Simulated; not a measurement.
## NiTe2 (Melonite): parallel and opposed starts

A self-consistent run ends on one state, which hangs on the start. Several orders of NiTe2 (Melonite) are therefore started and their energies compared.

Method: PBE with U = 6 eV on Ni d; plane-wave spin-polarised DFT, collinear, PAW, self-consistent single point; PAW set soft_1.

The database entry behind the starting cell differs from later determinations by our own check (c about 0.7 % long), so it need not match the best structure at ambient conditions.

In doubt: warnings of the run leave room for a lower electronic state (step 4), so energies may not be the lowest and differences between runs may mislead; couplings from runs with rigid moments are approximate, which bears on exchange couplings and what follows from them.

### Step 1. The starting structure

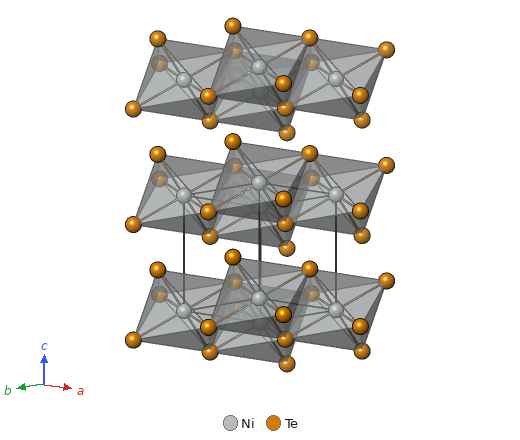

Start, viewed from a free direction; nickel light grey, tellurium orange. 1×1×2 cells are drawn. Some periodic images of atoms are drawn too.

Coordinates:

```cif
data_structure
_symmetry_space_group_name_H-M 'P-3m1'
_symmetry_Int_Tables_number 164
_cell_length_a 3.8610
_cell_length_b 3.8610
_cell_length_c 5.2970
_cell_angle_alpha 90.000
_cell_angle_beta 90.000
_cell_angle_gamma 120.000
_cell_volume 68.38
loop_
_atom_site_label
_atom_site_type_symbol
_atom_site_symmetry_multiplicity
_atom_site_Wyckoff_symbol
_atom_site_fract_x
_atom_site_fract_y
_atom_site_fract_z
_atom_site_occupancy
Ni1 Ni 1 a 0.00000 0.00000 0.00000 1
Te1 Te 2 d 0.33333 0.66667 0.25000 1
```

### Step 2. Start 1: ferro +

The density is converged from the given moments; the state reached depends on that start.

All moments start parallel, the simplest order.

Input file input.yaml:

```yaml
crystal:
  lattice:
    - [3.861, 0.0, 0.0]
    - [-1.9305, 3.343724084, 0.0]
    - [0.0, 0.0, 5.297]
  atoms:
    - { symbol: Ni, position: [0.0, 0.0, 0.0], spin: 2.0 }
    - { symbol: Te, position: [0.3333333333, 0.6666666667, 0.25] }
    - { symbol: Te, position: [0.6666666667, 0.3333333333, 0.75] }
magnetization:
  spin_polarized: true
kpoints:
  mp_grid: { grid: [8, 8, 4] }
hamiltonian:
  xc: pbe
  hubbard:
    sites: [{ species: Ni, l: d, u_eff: 6.0 }]
    projectors: ortho-atomic
  pseudopotentials: { kind: paw, paw: { folder: soft_1 } }
scf:
  occupations: { method: fermi_dirac, width: 0.05 }
checkpoint:
  write: ground.run
  compress: false
  write_wavefunctions: false
  write_every: 100000
```

The run is started by

```bash
$ dft run input.yaml --threads 4 --pin off --max-ram 8192MiB --backend cpu --events-out ev --progress --plain --runs-dir out
```

Numbers of over 12 decimals in the logs are rounded to 6 here.

The program printed:

```text
Engine: dft, aarch64-unknown-linux-gnu
Pseudopotentials: kind: paw
Pseudopotential: Ni, paw, valence charge 18, recommended cutoff 420 eV (normal), soft_1/Ni.paw
Pseudopotential: Te, paw, valence charge 16, recommended cutoff 420 eV (normal), soft_1/Te.paw
Functional definition: PBE
  parameter kappa = 0.804
  parameter beta = 0.066725
  exchange = pbe_x(kappa = kappa, mu = beta*pi^2/3)
  correlation = pbe_c(beta = beta)
Crystal: 3 atoms, lattice volume = 68.385 Å³
Basis set: ecut = 420 eV, 1325 PW (Γ)
Bands: 32, of which v1, the nominal top of the filled ones, is band 25 counted from 1 (24 counted from 0)
Symmetry: 12 space group operations
Space group: P-3m1 (ITA 164), of the structure as read, at distance tolerance 4.1e-5 Å
Magnetic group: BNS 164.85 (UNI 1315), of the structure as read, at distance tolerance 4.1e-5 Å
k-points: 35 of 256
Non-local potential: Ni, projectors of the file, l = 0: 3, l = 1: 2, l = 2: 3, l = 3: 1
Non-local potential: Te, projectors of the file, l = 0: 2, l = 1: 2, l = 2: 2, l = 3: 1
PAW form: soft (Blöchl's): semilocal exchange-correlation on the pseudo side does not see the compensation charge
PAW one-centre angular grid: Ni, 590 points (default); XC on 64 Gauss nodes
PAW one-centre angular grid: Te, 590 points (default); XC on 64 Gauss nodes
Initial density: superposition of atomic densities (chi_scale 0.1, normalization cell)
Starting moments: Σ|m| = 2 μB on 1 of 3 sites
Initial wavefunctions: pseudopotential atomic-orbital guess
Functional: x = pbe(κ = 0.804, μ = 0.219515), c = pbe(β = 0.066725)
SCF iter   1: F=—  HF=-19799.058403 eV  |F-HF|=—  |Δ(HF+E_count)|=         —  Δρ=1.74e-1 (↑2.00e-2 ↓1.74e-1)  dr2=1.87e1  dr2_m=5.44e0  M=0.288 μB ∫|m|=0.381 μB  β_m=0.30  ethr=3.10e-3  ⟨swp⟩=8.4  Hψ=10937  notcnv=0  defer=17
preconditioner: auto → Kerker (q_TF=auto, 2.590 Å⁻¹)  [metal: Δε(μ)=0.004 eV  Ē_g=11.068 eV  σ=0.050 eV  W_gap=0.02  n_scr=22 (ndim 8)  ℏωp=21.1 eV  f_vac=0.004  D(μ)=1.96/eV (n_scr^D=20)]
spin=Collinear: Kerker preconditioning applied to the charge; magnetization (m = ρ↑ − ρ↓) channel mixes plain (no charge-response kernel on spin).
SCF iter   2: F=—  HF=-19797.910874 eV  |F-HF|=—  |Δ(HF+E_count)|=    1.15e0  Δρ=5.78e-2 (↑5.78e-2 ↓4.48e-2)  dr2=1.60e0  dr2_m=1.42e0  M=0.431 μB ∫|m|=0.722 μB  β_m=0.30  ethr=3.10e-3  ⟨swp⟩=3.8  Hψ=5435  notcnv=0  defer=94
SCF iter   3: F=—  HF=-19797.969063 eV  |F-HF|=—  |Δ(HF+E_count)|=   5.82e-2  Δρ=5.18e-2 (↑3.41e-2 ↓5.18e-2)  dr2=1.78e0  dr2_m=1.06e0  M=0.357 μB ∫|m|=0.585 μB  β_m=0.30  ethr=3.10e-3  ⟨swp⟩=2.0  Hψ=3584  notcnv=0  defer=94
SCF iter   4: F=—  HF=-19798.190659 eV  |F-HF|=—  |Δ(HF+E_count)|=   2.22e-1  Δρ=6.05e-2 (↑6.05e-2 ↓3.74e-2)  dr2=5.31e0  dr2_m=1.18e-1  M=0.432 μB ∫|m|=0.986 μB  β_m=0.30  ethr=3.10e-3  ⟨swp⟩=3.6  Hψ=3686  notcnv=0  defer=94
SCF iter   5: F=—  HF=-19797.916000 eV  |F-HF|=—  |Δ(HF+E_count)|=   2.75e-1  Δρ=2.26e-2 (↑1.80e-2 ↓2.26e-2)  dr2=6.01e-2  dr2_m=2.55e-1  M=0.386 μB ∫|m|=0.709 μB  β_m=0.30  ethr=3.10e-3  ⟨swp⟩=2.7  Hψ=3625  notcnv=0  defer=96
SCF iter   6: F=—  HF=-19798.011835 eV  |F-HF|=—  |Δ(HF+E_count)|=   9.58e-2  Δρ=2.38e-2 (↑2.38e-2 ↓5.08e-3)  dr2=4.61e-1  dr2_m=7.81e-2  M=0.386 μB ∫|m|=0.801 μB  β_m=0.30  ethr=1.20e-4  ⟨swp⟩=3.0  Hψ=4994  notcnv=0  defer=94
SCF iter   7: F=—  HF=-19797.988181 eV  |F-HF|=—  |Δ(HF+E_count)|=   2.37e-2  Δρ=2.27e-2 (↑5.16e-3 ↓2.27e-2)  dr2=1.71e-1  dr2_m=1.14e-1  M=0.362 μB ∫|m|=0.668 μB  β_m=0.30  ethr=1.20e-4  ⟨swp⟩=3.0  Hψ=3684  notcnv=0  defer=94
SCF iter   8: F=—  HF=-19798.015941 eV  |F-HF|=—  |Δ(HF+E_count)|=   2.78e-2  Δρ=1.72e-2 (↑4.40e-3 ↓1.72e-2)  dr2=9.20e-2  dr2_m=7.04e-2  M=0.354 μB ∫|m|=0.648 μB  β_m=0.30  ethr=1.20e-4  ⟨swp⟩=2.0  Hψ=3088  notcnv=0  defer=94
Mixer restart at iter 8: flushing history
spin-set hold released at iteration 8 (site moments contracting): the magnetisation degrees of freedom join the quasi-Newton model from the next iteration; the mixer history was flushed
SCF iter   9: F=—  HF=-19798.029407 eV  |F-HF|=—  |Δ(HF+E_count)|=   1.35e-2  Δρ=9.16e-3 (↑6.37e-3 ↓9.16e-3)  dr2=7.52e-3  dr2_m=3.75e-2  M=0.353 μB ∫|m|=0.646 μB  β_m=0.51  ethr=1.20e-4  ⟨swp⟩=2.0  Hψ=2828  notcnv=0  defer=94
[...]
SCF 1 converged in 20 iterations: F = -19798.045236 eV  dr2 = 1.67e-9
  greatest PAW one-centre occupation: 1.001 electrons in one spin orbital (limit 2), on the Ni atom at site 0 (counted from 0), in its partial waves of l = 1
Symmetry: 1 space group operations
k-points: 132 of 256 (time reversal used)
[...]
preconditioner: auto → Kerker (q_TF=auto, 2.590 Å⁻¹)  [metal: Δε(μ)=0.015 eV  Ē_g=11.068 eV  σ=0.050 eV  W_gap=0.07  n_scr=22 (ndim 8)  ℏωp=21.1 eV  f_vac=0.004  D(μ)=1.99/eV (n_scr^D=20)]
spin=Collinear: Kerker preconditioning applied to the charge; magnetization (m = ρ↑ − ρ↓) channel mixes plain (no charge-response kernel on spin).
[...]
SCF iter   8: F=—  HF=-19798.045363 eV  |F-HF|=—  |Δ(HF+E_count)|=   2.89e-3  Δρ=1.09e-3 (↑1.09e-3 ↓9.50e-4)  dr2=2.76e-3  dr2_m=5.99e-6  M=0.281 μB ∫|m|=0.419 μB  β_m=0.96  ethr=7.41e-5  ⟨swp⟩=2.0  Hψ=9054  notcnv=0  defer=354
SCF iter   9: F=—  HF=-19798.045198 eV  |F-HF|=—  |Δ(HF+E_count)|=   1.64e-4  Δρ=2.88e-4 (↑2.88e-4 ↓5.30e-5)  dr2=7.50e-5  dr2_m=1.19e-5  M=0.284 μB ∫|m|=0.423 μB  β_m=0.96  ethr=5.51e-6  ⟨swp⟩=1.6  Hψ=8524  notcnv=0  defer=354
SCF iter  10: F=—  HF=-19798.045214 eV  |F-HF|=—  |Δ(HF+E_count)|=   1.52e-5  Δρ=1.54e-4 (↑7.35e-5 ↓1.54e-4)  dr2=4.27e-6  dr2_m=7.95e-6  M=0.285 μB ∫|m|=0.427 μB  β_m=0.98  ethr=1.50e-7  ⟨swp⟩=2.5  Hψ=12376  notcnv=0  defer=354
SCF iter  11: F=—  HF=-19798.045227 eV  |F-HF|=—  |Δ(HF+E_count)|=   1.37e-5  Δρ=6.29e-5 (↑6.29e-5 ↓4.04e-5)  dr2=9.19e-7  dr2_m=1.49e-6  M=0.287 μB ∫|m|=0.432 μB  β_m=0.99  ethr=8.55e-9  ⟨swp⟩=2.1  Hψ=14681  notcnv=0  defer=354
SCF iter  12: F=—  HF=-19798.045235 eV  |F-HF|=—  |Δ(HF+E_count)|=   7.25e-6  Δρ=9.06e-5 (↑2.22e-5 ↓9.06e-5)  dr2=5.87e-6  dr2_m=8.74e-7  M=0.289 μB ∫|m|=0.437 μB  β_m=1.00  ethr=1.84e-9  ⟨swp⟩=2.9  Hψ=15781  notcnv=0  defer=354
SCF iter  13: F=—  HF=-19798.045236 eV  |F-HF|=—  |Δ(HF+E_count)|=   1.52e-6  Δρ=4.30e-5 (↑1.69e-5 ↓4.30e-5)  dr2=1.75e-6  dr2_m=1.37e-7  M=0.291 μB ∫|m|=0.442 μB  β_m=0.94  ethr=1.84e-9  ⟨swp⟩=2.8  Hψ=16031  notcnv=0  defer=354
SCF iter  14: F=—  HF=-19798.045236 eV  |F-HF|=—  |Δ(HF+E_count)|=   6.50e-8  Δρ=1.34e-5 (↑6.54e-6 ↓1.34e-5)  dr2=2.37e-7  dr2_m=3.71e-8  M=0.291 μB ∫|m|=0.442 μB  β_m=0.97  ethr=1.84e-9  ⟨swp⟩=2.0  Hψ=14204  notcnv=0  defer=354
iter 15 did not close the SCF: its close was put off for a magnetic moment that had not settled (scf_convergence_deferred on its scf_iter line)
SCF iter  15: F=-19798.045236 eV  HF=-19798.045236 eV  |F-HF|=5.52e-9  |Δ(HF+E_count)|=   1.65e-7  Δρ=3.25e-6 (↑3.25e-6 ↓1.71e-6)  dr2=3.06e-8  dr2_m=1.15e-9  M=0.290 μB ∫|m|=0.441 μB  β_m=0.99  ethr=2.00e-10  ⟨swp⟩=3.0  Hψ=18059  notcnv=0
SCF iter  16: F=-19798.045236 eV  HF=-19798.045236 eV  |F-HF|=3.71e-10  |Δ(HF+E_count)|=   1.10e-8  Δρ=8.41e-7 (↑8.41e-7 ↓3.30e-7)  dr2=1.12e-9  dr2_m=8.92e-11  M=0.290 μB ∫|m|=0.441 μB  ethr=6.11e-11  ⟨swp⟩=1.0  Hψ=20328  notcnv=0
SCF 2 converged in 16 iterations: F = -19798.045236 eV  dr2 = 1.12e-9
an SCF from ferromagnetic starting moments (2.00, 0.00, 0.00 Bohr magnetons, atom by atom) closed no lower than the state that the run had reached (-0.00 meV in free energy), which stands; the SCF set out from the atoms and, under a Hubbard term, can stand on another filling of the shells than the run's state, so that by this SCF it is not known whether that order lies lower
SCF converged after 20 iterations
Magnetization: 0.2904 μB (25.1452 up, 24.8548 down)
Absolute magnetization: 0.4402 μB (∫|ρ↑−ρ↓|, with the PAW one-centre terms)
Spin contamination: 0.0465 ħ² per cell (⟨S²⟩ above its minimum at these occupations)
Per-site moments (μB) at R_I (Å): [(0.321063, 1.069541), (-0.011784, 1.069541), (-0.011784, 1.069541)]
Free energy (F): -19798.045236 eV
Harris-Foulkes:  -19798.045236 eV  (|F-HF|=4.73e-10)
Internal energy: -19798.035674 eV  (E = F + TS)
E sigma→0 (E₀):  -19798.040455 eV
Entropy (-TS):   -0.009562 eV (-3.187 meV/atom)
Fermi energy:    12.055427 eV
--- Per-component energies (eV) ---
  E_band       = -824.910974
  E_kinetic    = 688.084062
  E_local      = -7082.675657  (includes V_loc(G=0)·N_el)
  E_nonlocal   = 16.208899
  E_hartree    = 3662.535047
  E_xc         = -358.259987
  E_vxc        = -350.112617  (∫ρ·V_xc dr)
  E_hubbard    = 2.261282  (on-site DFT+U / exact-exchange correction)
  E_vhub       = -22.690235  (the Hubbard potential's part of the band-sum identity)
  E_paw        = -11003.663381  (= ΣΔE_a)
  E_vpaw       = -1398.793968  (= ΣTr[D̂ρ^β])
  E_aug_tail   = 0.001092  (compensation charges beyond the density's cutoff)
  E_ewald      = -5722.527031
  E_smearing   = -0.009562  (= −TS)
  E_closure    = -0.000000  (closes the sum)
  Σ components = -19798.045236   (vs F -19798.045236, Δ=0.00e0)
Occupation matrices written to <dir>
```

Wall time 20 s (4 threads of Arm Neoverse V2, shared host); peak memory 0.7 GiB; 77 s of CPU time.

Site moment by atom:

```csv
atom,site moment (μB)
Ni1,0.321
Te2,-0.012
Te3,-0.012
```

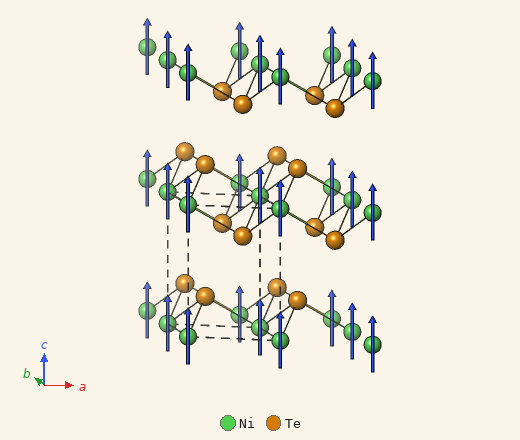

Site moment as arrows, the longest 0.321 μB. Up and down stand for the sign. Arrows give size and sign along the axis of quantisation, drawn up and down the page. Bonds to atoms that aren't drawn are left out. 2×2×2 cells are drawn. Some periodic images of atoms are drawn too.

The run ends ferromagnetic, with moments up to 0.321 μB.

### Step 3. Run 2 (antiferro q=(0,0,1/2) +−)

Wavevectors q are in fractions of the reciprocal vectors of the first cell as typed.

Opposed moments come next; the k mesh has the same density, so that energies compare.

To compare like with like, the orbital state of the lowest run so far is carried over.

This order needs a doubled cell of 6 atoms.

Input file input.yaml:

```yaml
crystal:
  lattice:
    - [3.861, 0.0, 0.0]
    - [-1.9305, 3.343724084, 0.0]
    - [0.0, 0.0, 10.594]
  atoms:
    - { symbol: Ni, position: [0.0, 0.0, 0.0], spin: 2.0 }
    - { symbol: Ni, position: [0.0, 0.0, 0.5], spin: -2.0 }
    - { symbol: Te, position: [0.3333333333, 0.6666666667, 0.125] }
    - { symbol: Te, position: [0.3333333333, 0.6666666667, 0.625] }
    - { symbol: Te, position: [0.6666666667, 0.3333333333, 0.375] }
    - { symbol: Te, position: [0.6666666667, 0.3333333333, 0.875] }
magnetization:
  spin_polarized: true
kpoints:
  mp_grid: { grid: [8, 8, 2] }
hamiltonian:
  xc: pbe
  hubbard:
    occupation_matrices:
      a0_more:
        matrix:
          - [0.9749, 0.0, 0.0, 0.0, 0.0]
          - [0.0, 0.9159, 0.0, 0.0, -0.047]
          - [0.0, 0.0, 0.9159, -0.047, 0.0]
          - [0.0, 0.0, -0.047, 0.9393, 0.0]
          - [0.0, -0.047, 0.0, 0.0, 0.9393]
      a0_less:
        matrix:
          - [0.9712, 0.0, 0.0, 0.0, 0.0]
          - [0.0, 0.8173, 0.0, 0.0, -0.1146]
          - [0.0, 0.0, 0.8173, -0.1146, 0.0]
          - [0.0, 0.0, -0.1146, 0.8899, 0.0]
          - [0.0, -0.1146, 0.0, 0.0, 0.8899]
    sites:
      - { site: 0, l: d, u_eff: 6.0, starting_ns: [{ spin: up, occupation_matrix: a0_more }, { spin: down, occupation_matrix: a0_less }] }
      - { site: 1, l: d, u_eff: 6.0, starting_ns: [{ spin: up, occupation_matrix: a0_less }, { spin: down, occupation_matrix: a0_more }] }
    projectors: ortho-atomic
  pseudopotentials: { kind: paw, paw: { folder: soft_1 } }
scf:
  occupations: { method: fermi_dirac, width: 0.05 }
  lower_state_search: "off"
checkpoint:
  write: ground.run
  compress: false
  write_wavefunctions: false
  write_every: 100000
```

The program printed:

```text
[...]
Crystal: 6 atoms, lattice volume = 136.770 Å³
Basis set: ecut = 420 eV, 2687 PW (Γ)
Bands: 63, of which v1, the nominal top of the filled ones, is band 50 counted from 1 (49 counted from 0)
[... 1 set-up line as in the run before ...]
[...]
k-points: 20 of 128
[...]
Starting moments: Σ|m| = 4 μB on 2 of 6 sites
Starting magnetic order: antiferromagnet; a translation exchanges its spin sublattices: spin-degenerate at every k-point
[...]
SCF iter   1: F=—  HF=-39601.537492 eV  |F-HF|=—  |Δ(HF+E_count)|=         —  Δρ=1.32e-1 (↑1.32e-1 ↓1.32e-1)  dr2=4.12e1  dr2_m=1.25e1  M=0.000 μB ∫|m|=0.509 μB  β_m=0.30  ethr=3.10e-3  ⟨swp⟩=7.8  Hψ=5435  notcnv=0  defer=23
[...]
SCF iter  21: F=-39596.077557 eV  HF=-39596.077557 eV  |F-HF|=1.65e-9  |Δ(HF+E_count)|=  2.55e-10  Δρ=6.47e-7 (↑6.47e-7 ↓6.47e-7)  dr2=2.05e-9  dr2_m=2.24e-12  M=0.000 μB ∫|m|=0.000 μB  ethr=2.22e-11  ⟨swp⟩=1.0  Hψ=2671  notcnv=0
WARN: the starting moments were not kept: the SCF closed with an absolute magnetisation of 8.3e-6 μB, where they sum to 4 μB in size (2 sites). That is at most 0.1 of that sum. Measured as dr2_m measures the in/out step, that magnetisation stands 4.1e-11 eV from none, at or under the dr2_threshold of 1.0e-7 eV: it is no larger than a step whose dr2_m would equal this threshold. The system may hold no moment; this SCF [...]
SCF 1 converged in 21 iterations: F = -39596.077557 eV  dr2 = 2.05e-9
[...]
SCF converged after 21 iterations
Magnetization: 0.0000 μB (50.0000 up, 50.0000 down)
Absolute magnetization: 0.0000 μB (∫|ρ↑−ρ↓|, with the PAW one-centre terms)
[...]
Per-site moments (μB) at R_I (Å): [(-2.5655032874782573e-6, 1.069541), (2.565503287478255e-6, 1.069541), (3.56521165482678e-7, 1.069541), (-3.5652116548267803e-7, 1.069541), (-3.565211654826781e-7, 1.069541), (3.5652116548267745e-7, 1.069541)]
Free energy (F): -39596.077557 eV
[...]
Internal energy: -39596.042627 eV  (E = F + TS)
E sigma→0 (E₀):  -39596.060092 eV
Entropy (-TS):   -0.034929 eV (-5.822 meV/atom)
Fermi energy:    12.030627 eV
[...]
--- Specified on-site occupations, and those of the state reported ---
  electrons in the specified blocks: 18.1418 specified, 18.1978 found
  site 1 (l=d) ↑: largest change of an orbital's occupation 0.0828; electrons 4.3856 specified, 4.5495 found; spectral distance 0.1170
  site 0 (l=d) ↓: largest change of an orbital's occupation 0.0828; electrons 4.3856 specified, 4.5495 found; spectral distance 0.1170
[...]
Occupation matrices written to <dir>
```

Run time: 4.8 s. Hardware: 4 threads; peak memory 0.65 GiB; 18 s of CPU time.

The site moment vanishes on all atoms.

The run ends non-magnetic by the rule used here (no moment over 0.15 μB; the largest is 0.000), 2.15 meV an atom above the first run in free energy.

### Step 4. Order 3, typed as antiferro q=(0,1/2,0) +−

A self-consistent run from these starting moments shows which magnetic state they lead to.

The shells start from the occupation matrices of the lowest run so far, in the hope that the orders share one orbital state.

This order needs a doubled cell of 6 atoms.

This run holds the same structure in another cell (b 3.861 → 7.722 Å, c 10.594 → 5.297 Å).

input.yaml, the sections that differ from step 3:

```yaml
crystal:
  lattice:
    - [3.861, 0.0, 0.0]
    - [-3.861, 6.687448168, 0.0]
    - [0.0, 0.0, 5.297]
  atoms:
    - { symbol: Ni, position: [0.0, 0.0, 0.0], spin: 2.0 }
    - { symbol: Ni, position: [0.0, 0.5, 0.0], spin: -2.0 }
    - { symbol: Te, position: [0.3333333333, 0.3333333334, 0.25] }
    - { symbol: Te, position: [0.3333333333, 0.8333333333, 0.25] }
    - { symbol: Te, position: [0.6666666667, 0.1666666666, 0.75] }
    - { symbol: Te, position: [0.6666666667, 0.6666666666, 0.75] }
kpoints:
  mp_grid: { grid: [8, 4, 4] }
# magnetization, hamiltonian, scf, checkpoint: as in step 3
```

The program printed:

```text
[...]
Crystal: 6 atoms, lattice volume = 136.770 Å³
Basis set: ecut = 420 eV, 2663 PW (Γ)
Bands: 63, of which v1, the nominal top of the filled ones, is band 50 counted from 1 (49 counted from 0)
Symmetry: 4 space group operations
[...]
k-points: 46 of 128
[...]
Starting moments: Σ|m| = 4 μB on 2 of 6 sites
[...]
Free energy (F): -39596.077557 eV
[...]
Internal energy: -39596.042627 eV  (E = F + TS)
E sigma→0 (E₀):  -39596.060092 eV
Entropy (-TS):   -0.034929 eV (-5.822 meV/atom)
Fermi energy:    12.030633 eV
[...]
--- Specified on-site occupations, and those of the state reported ---
  electrons in the specified blocks: 18.1418 specified, 18.1978 found
[...]
Occupation matrices written to <dir>
[key lines of the parts left out:]
SCF converged after 36 iterations
Magnetization: 0.0001 μB (50.0000 up, 50.0000 down)
```

Elapsed: 37 s, on 4 threads; peak memory 0.93 GiB; 2.4 min of CPU time.

The site moment vanishes on all atoms.

The run ends non-magnetic by the rule used here (no moment over 0.15 μB; the largest is 0.000), 2.15 meV an atom above the first run in free energy.

### Step 5. Ranking

Lowest of the starts tried; no proof of the ground state; «order kept» is no where a typed moment turned over or fell under 0.15 μB. Ranking, by row:

```csv
typed order,final state,order kept,energy over the lowest (meV an atom),energy (meV a magnetic atom),largest moment (μB),net moment (μB a cell),atoms
ferro +,ferromagnetic,yes,0,0,0.321,0.29,3
"antiferro q=(0,1/2,0) +-",non-magnetic,no,2.153,6.458,0,0,6
"antiferro q=(0,0,1/2) +-",non-magnetic,no,2.153,6.458,0,0,6
```

### Step 6. Outcome

* lowest state found: ferromagnetic (typed ferro +)
* largest site moment in that state: 0.321 μB
* net moment a cell in that state: 0.29 μB
* next state: non-magnetic, 6.46 meV a magnetic atom higher

Of the runs that finished, the ferromagnetic state from the start «ferro +» lies lowest, with moments up to 0.321 μB, 6.5 meV a magnetic atom below the next, a non-magnetic state. That difference is the free energy gained by forming the moments at this smearing; at zero width it is larger. 2 of 3 starts lost or turned typed moments, so their energies belong to the state reached, not the one typed. A coupling run on the lowest state with moments reads a negative rotation (-0.21 meV a cell at q = (0.00, 0.10, 0.00) of its cell, a point of a coarse mesh), so another order, collinear or not, may lie lower; for orders in the ranking the self-consistent energies outweigh this reading. These are free energies at a smearing of 0.05 eV; extrapolated to zero width the step to the next state is 10.4 meV a magnetic atom.

Caveats: Only free energies at a smearing of 0.05 eV are compared; with states at the Fermi level the differences shift at zero width. Only 2 distinct collinear end states were compared; further patterns, canted and longer-period orders are not in the ranking. The cell is a database entry; whether it is the phase that this substance takes at low temperature was not checked, so the results belong to this structure alone. This state has no gap, for one spin at least. Whether the real crystal is a metal was not checked: correlation or a distortion that this level or cell lacks can open a gap in such compounds, and a U can create order in a metal.

[Logs and program files are shortened in this print: banners, set-up blocks, solver, clock and traceback lines can be left out without a mark of their own.]

[Logs are printed without paths, hosts, clocks, repeated set-up lines and the standing remarks that a program may print on its own settings, such as how far it seeks lower states.]

[Hosts, paths, dates, database ids (printed as entryN), source tags and the programs' standing remarks are cut or masked in the printed files.]

[Where a cell is said to come from a database of computed structures, the database is the Materials Project.]
